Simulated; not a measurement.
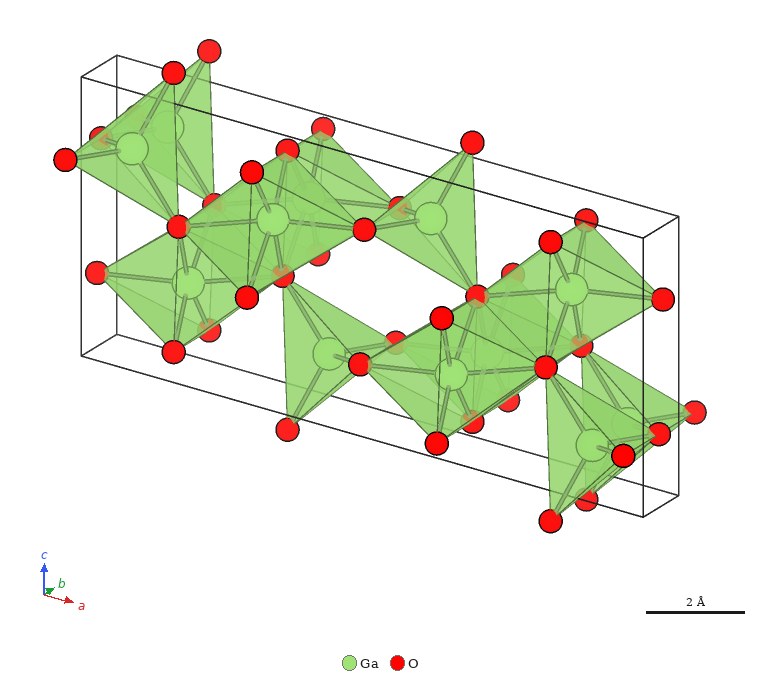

The input geometry (polyhedral view of the cell 2 times as large as that of the calculation, set on its symmetry axes, seen slightly off an axis; polyhedra are completed across the faces of the cell). An atom can appear more than once, as a periodic image.

Run report: Ga2O3, single-point calculation

Ga2O3 (C2/m, 10 atoms in the cell), computed with DFT PBEsol, scalar-relativistic, plane waves, PAW, no spin polarisation.

The structure derives from a Materials Project entry.

Input
```yaml
crystal:
  lattice:
    - [6.1402367086, -1.5237836756, 0.0]
    - [6.1402367086, 1.5237836756, 0.0]
    - [-1.3841308865, 0.0, 5.6503488592]
  atoms:
    - { symbol: Ga, position: [0.3411617, 0.3411617, 0.68526966] }
    - { symbol: Ga, position: [0.6588383, 0.6588383, 0.31473034] }
    - { symbol: Ga, position: [0.9095256, 0.9095256, 0.205214] }
    - { symbol: Ga, position: [0.0904744, 0.0904744, 0.794786] }
    - { symbol: O, position: [0.50353087, 0.50353087, 0.74333591] }
    - { symbol: O, position: [0.49646913, 0.49646913, 0.25666409] }
    - { symbol: O, position: [0.82662894, 0.82662894, 0.43676984] }
    - { symbol: O, position: [0.17337106, 0.17337106, 0.56323016] }
    - { symbol: O, position: [0.16450498, 0.16450498, 0.10915408] }
    - { symbol: O, position: [0.83549502, 0.83549502, 0.89084592] }
basis:
  ecutwfc: 420
kpoints:
  mp_grid: { grid: [6, 6, 4] }
hamiltonian:
  xc: pbesol
scf:
  occupations: { method: gaussian, width: 0.1 }
output:
  forces: true
  stress: true
  eigenvalues: true
```

Run on 8 threads of Arm Neoverse V2, 24 GiB of memory available, shared host.

Launch command:
```bash
dft run input.yaml --threads 8 --pin off --max-ram 16384MiB --backend cpu --events-out ev --progress --plain --runs-dir out
```

Log
```
basis.fft_grid_basis auto: the FFT boxes are laid along the combinations [[1, -1, 0], [0, 1, 0], [0, 0, 1]] of the cell's own vectors, 3.048, 6.326 and 5.817 Å long. The dense box has 24×45×40 points. Along the cell's own vectors, as sized, it would have 45×45×40, 1.88 times as many. Of the 4 symmetry operations that the crystal satisfies within crystal.symmetry.tolerance (time reversal apart; of a slab, those that keep its plane) the dense box along the cell's own vectors carries 4, and the one as laid loses 2 of those. basis.fft_grid_basis: typed keeps the cell's own vectors: state it where this run's energies or levels are differenced outside the engine with another run's, or held beside a run that keeps those vectors.
Engine: dft, aarch64-unknown-linux-gnu
Pseudopotentials: kind: paw
Pseudopotential: Ga, paw, valence charge 13, recommended cutoff 420 eV (normal), Ga.paw
Pseudopotential: O, paw, valence charge 6, recommended cutoff 420 eV (normal), O.paw
Functional definition: PBEsol
  exchange = pbesol_x
  correlation = pbesol_c
Crystal: 10 atoms, lattice volume = 105.734 Å³
Basis set: ecut = 420 eV, 2047 PW (Γ), FFT grids on a1−a2, a2, a3, exchange–correlation on 48×90×80 points (8 copies of the dense FFT grid, shifted against one another)
Bands: 54, of which v1, the nominal top of the filled ones, is band 44 counted from 1 (43 counted from 0)
Symmetry: 4 space group operations
Space group: C2/m (ITA 12), of the structure as read, at distance tolerance 4.7e-5 Å
k-points: 47 of 144
Non-local potential: Ga, projectors of the file, l = 0: 2, l = 1: 2, l = 2: 3, l = 3: 1
Non-local potential: O, projectors of the file, l = 0: 2, l = 1: 2, l = 2: 1
PAW form: soft (Blöchl's): semilocal exchange-correlation on the pseudo side does not see the compensation charge
PAW frozen core: Ga, regenerated for the run's functional, and the local potential with it (the file was generated under x = pbe(κ = 0.804, μ = 0.2195149727645171), c = pbe(β = 0.06672455060314922))
PAW frozen core: O, regenerated for the run's functional, and the local potential with it (the file was generated under x = pbe(κ = 0.804, μ = 0.2195149727645171), c = pbe(β = 0.06672455060314922))
PAW one-centre angular grid: Ga, 590 points (default); XC on 64 Gauss nodes
PAW one-centre angular grid: O, 110 points (default); XC on 64 Gauss nodes
Initial density: superposition of atomic densities (neutral atoms: chi_scale 0, normalization atom), corrected by the library's trained network
Initial wavefunctions: pseudopotential atomic-orbital guess
Functional: x = pbesol(κ = 0.804, μ = 0.12345679012345678), c = pbesol(β = 0.046)
SCF iter   1: F=—  HF=-18341.888767 eV  |F-HF|=—  |Δ(HF+E_count)|=         —  Δρ=1.63e-2  dr2=2.18e-1  ethr=1.77e-3  ⟨swp⟩=5.9  Hψ=9296  notcnv=0  defer=24
preconditioner: auto → Resta (q_TF=auto, 2.646 Å⁻¹)  ε∞=4.7  [insulator: Δε(μ)=2.078 eV  Ē_g=17.563 eV  σ=0.100 eV  W_gap=1.00  n_scr=34 (ndim 8)  ℏωp=33.9 eV  f_vac=0.015  D(μ)=0.00/eV (n_scr^D=0)  ε∞_Penn≈4.7]
SCF iter   2: F=—  HF=-18341.825459 eV  |F-HF|=—  |Δ(HF+E_count)|=   6.33e-2  Δρ=2.11e-3  dr2=2.60e-3  ethr=2.48e-4  ⟨swp⟩=2.0  Hψ=3883  notcnv=0  defer=188
SCF iter   3: F=—  HF=-18341.825561 eV  |F-HF|=—  |Δ(HF+E_count)|=   1.03e-4  Δρ=1.11e-3  dr2=8.57e-4  ethr=2.96e-6  ⟨swp⟩=2.2  Hψ=3695  notcnv=0  defer=96
automatic band count: iteration 3 solves 52 bands in place of 54: the levels show a gap, and the empty bands left out lie too high to hold charge; the band table lists the bands solved (type scf.n_extra_bands for more)
SCF iter   4: F=—  HF=-18341.825754 eV  |F-HF|=—  |Δ(HF+E_count)|=   1.92e-4  Δρ=4.32e-4  dr2=1.56e-4  ethr=9.74e-7  ⟨swp⟩=2.4  Hψ=4538  notcnv=0  defer=96
SCF iter   5: F=—  HF=-18341.825697 eV  |F-HF|=—  |Δ(HF+E_count)|=   5.67e-5  Δρ=1.11e-4  dr2=1.20e-5  ethr=1.77e-7  ⟨swp⟩=2.0  Hψ=4132  notcnv=0  defer=96
SCF iter   6: F=—  HF=-18341.825765 eV  |F-HF|=—  |Δ(HF+E_count)|=   6.81e-5  Δρ=1.99e-5  dr2=3.19e-7  ethr=1.37e-8  ⟨swp⟩=2.0  Hψ=4416  notcnv=0  defer=96
SCF iter   7: F=-18341.825765 eV  HF=-18341.825765 eV  |F-HF|=3.02e-8  |Δ(HF+E_count)|=   3.64e-8  Δρ=4.84e-6  dr2=1.97e-8  ethr=1.14e-10  ⟨swp⟩=7.6  Hψ=10023  notcnv=0
SCF 1 converged in 7 iterations: F = -18341.825765 eV  dr2 = 1.97e-8
  greatest PAW one-centre occupation: 0.998 electrons in one spin orbital (limit 2), on the Ga atom at site 1 (counted from 0), in its partial waves of l = 2
SCF converged after 7 iterations
Free energy (F): -18341.825765 eV
Harris-Foulkes:  -18341.825765 eV  (|F-HF|=3.02e-8)
Internal energy: -18341.825765 eV  (E = F + TS)
E sigma→0 (E₀):  -18341.825765 eV
Fermi energy:    9.025581 eV
--- Per-component energies (eV) ---
  E_band       = -116.296337
  E_kinetic    = 1515.278872
  E_local      = -9129.056195  (includes V_loc(G=0)·N_el)
  E_nonlocal   = 2026.553901
  E_hartree    = 4089.124481
  E_xc         = -704.464939
  E_vxc        = -786.280852  (∫ρ·V_xc dr)
  E_paw        = -8749.032677  (= ΣΔE_a)
  E_vpaw       = -1921.055455  (= ΣTr[D̂ρ^β])
  E_aug_tail   = 0.014267  (compensation charges beyond the density's cutoff)
  E_ewald      = -7393.907113
  E_core_change = 3.663639  (= ΣΔE_core)
  E_smearing   = -0.000000  (= −TS)
  E_closure    = -0.000000  (closes the sum)
  Σ components = -18341.825765   (vs F -18341.825765, Δ=0.00e0)
--- Forces (eV/Å), atoms counted from 1 ---
  atom   1  Ga     0.02569731    -0.00000000     0.05566787
  atom   2  Ga    -0.02569731     0.00000000    -0.05566787
  atom   3  Ga     0.06673292    -0.00000000    -0.02213632
  atom   4  Ga    -0.06673292     0.00000000     0.02213632
  atom   5  O      0.04221530    -0.00000000     0.00214563
  atom   6  O     -0.04221530     0.00000000    -0.00214563
  atom   7  O     -0.02749352    -0.00000000     0.02411243
  atom   8  O      0.02749352     0.00000000    -0.02411243
  atom   9  O      0.03539059    -0.00000000     0.04427426
  atom  10  O     -0.03539059     0.00000000    -0.04427426
  max |Σ_I F_I| component: 1.39e-17 eV/Å
--- Stress (GPa, compression-positive) ---
       -0.020390       0.000000       0.013113
        0.000000      -0.188806      -0.000000
        0.013113      -0.000000      -0.272741
  P = ⅓ Tr σ = -0.1606 GPa (-1.606 kbar)
--- Band table (eV; the first three rows and the last of 47) ---
  k-point 0: bands = ["-10.9133", "-9.7219", "-9.7111", "-9.6159", "-9.1349", "-9.1206", "-5.0298", "-4.9931", "-4.9878", "-4.9402", "-4.8195", "-4.8095", "-4.8031", "-4.7927", "-4.7407", "-4.6116", "-4.6099", "-4.6037", "-4.5676", "-4.5567", "-4.5364", "-4.5322", "-4.4801", "-4.3887", "-4.2351", "-4.1901", "0.8677", "1.9411", "3.1221", "3.7126", "4.3737", "5.2611", "5.3292", "5.6814", "5.9100", "6.0371", "6.2609", "6.3086", "6.9577", "7.2217", "7.2266", "7.4323", "7.6296", "7.9064", "10.1325", "13.4454", "14.4801", "14.4974", "15.5028", "16.4526", "17.1232", "17.1976"]
  k-point 1: bands = ["-10.8067", "-9.9282", "-9.7161", "-9.5291", "-9.1989", "-9.0770", "-5.0130", "-4.9950", "-4.9894", "-4.9369", "-4.9064", "-4.8378", "-4.7925", "-4.7695", "-4.7308", "-4.6333", "-4.6253", "-4.6060", "-4.6044", "-4.5474", "-4.5343", "-4.5114", "-4.4783", "-4.3532", "-4.3413", "-4.0021", "1.1412", "2.2126", "2.8245", "3.7371", "4.5168", "5.2604", "5.4741", "5.5631", "5.8801", "5.8989", "6.0572", "6.3057", "6.6914", "7.0194", "7.2433", "7.3426", "7.4523", "7.6544", "11.0843", "13.6157", "14.2592", "14.6853", "15.3444", "16.2517", "17.0586", "17.5491"]
  k-point 2: bands = ["-10.6422", "-10.1552", "-9.7235", "-9.4677", "-9.2237", "-9.0814", "-4.9961", "-4.9914", "-4.9830", "-4.9697", "-4.9142", "-4.9043", "-4.7703", "-4.7355", "-4.7347", "-4.6596", "-4.6579", "-4.6182", "-4.5803", "-4.5752", "-4.5326", "-4.4773", "-4.4769", "-4.3975", "-4.3157", "-3.9002", "1.7614", "1.9904", "2.8420", "3.6058", "4.6564", "5.1919", "5.3638", "5.6631", "5.8688", "5.8934", "5.9893", "6.3290", "6.3803", "6.4936", "7.2581", "7.2668", "7.4093", "7.6183", "12.5160", "12.6599", "14.4760", "14.9670", "15.4994", "15.5457", "17.5930", "17.6538"]
  k-point 46: bands = ["-10.5112", "-10.0709", "-9.8958", "-9.5672", "-9.2889", "-9.0108", "-5.0102", "-5.0009", "-4.9995", "-4.9825", "-4.9340", "-4.9317", "-4.8040", "-4.7627", "-4.7448", "-4.7335", "-4.6598", "-4.6560", "-4.5984", "-4.5950", "-4.5307", "-4.5183", "-4.4751", "-4.4417", "-3.9298", "-3.7490", "2.1773", "2.4569", "2.6589", "3.2142", "4.2565", "4.7333", "4.9593", "5.2207", "5.5102", "5.7375", "6.0993", "6.6670", "7.0102", "7.1931", "7.2646", "7.2947", "7.3152", "7.9178", "12.9375", "13.0631", "13.9693", "14.2976", "14.7245", "15.3601", "17.4855", "17.9282"]
```

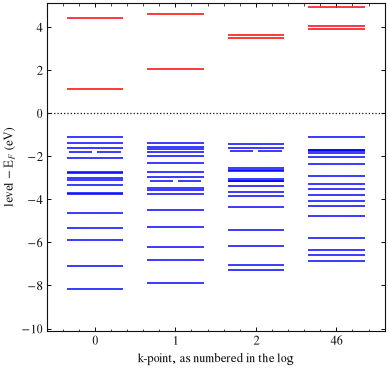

Kohn–Sham levels near the Fermi level (dotted) at the few k-points that the log prints; levels within 0.02 eV of each other stand side by side. Among these points the highest filled and lowest empty levels are 2.21 eV apart, which is the gap on the mesh.

Results in brief

```tsv
quantity	value
outcome	converged
space group (tolerance 0.01 Å)	C2/m (12)
electrons treated	88
free energy	−18341.8258 eV
Fermi energy	9.026 eV
gap on the k-point mesh	2.21 eV
pressure	−0.16 GPa
largest force (length of the vector)	0.070 eV/Å
wall time	1.8 s (CPU time 12 s)
peak memory	0.67 GiB
```
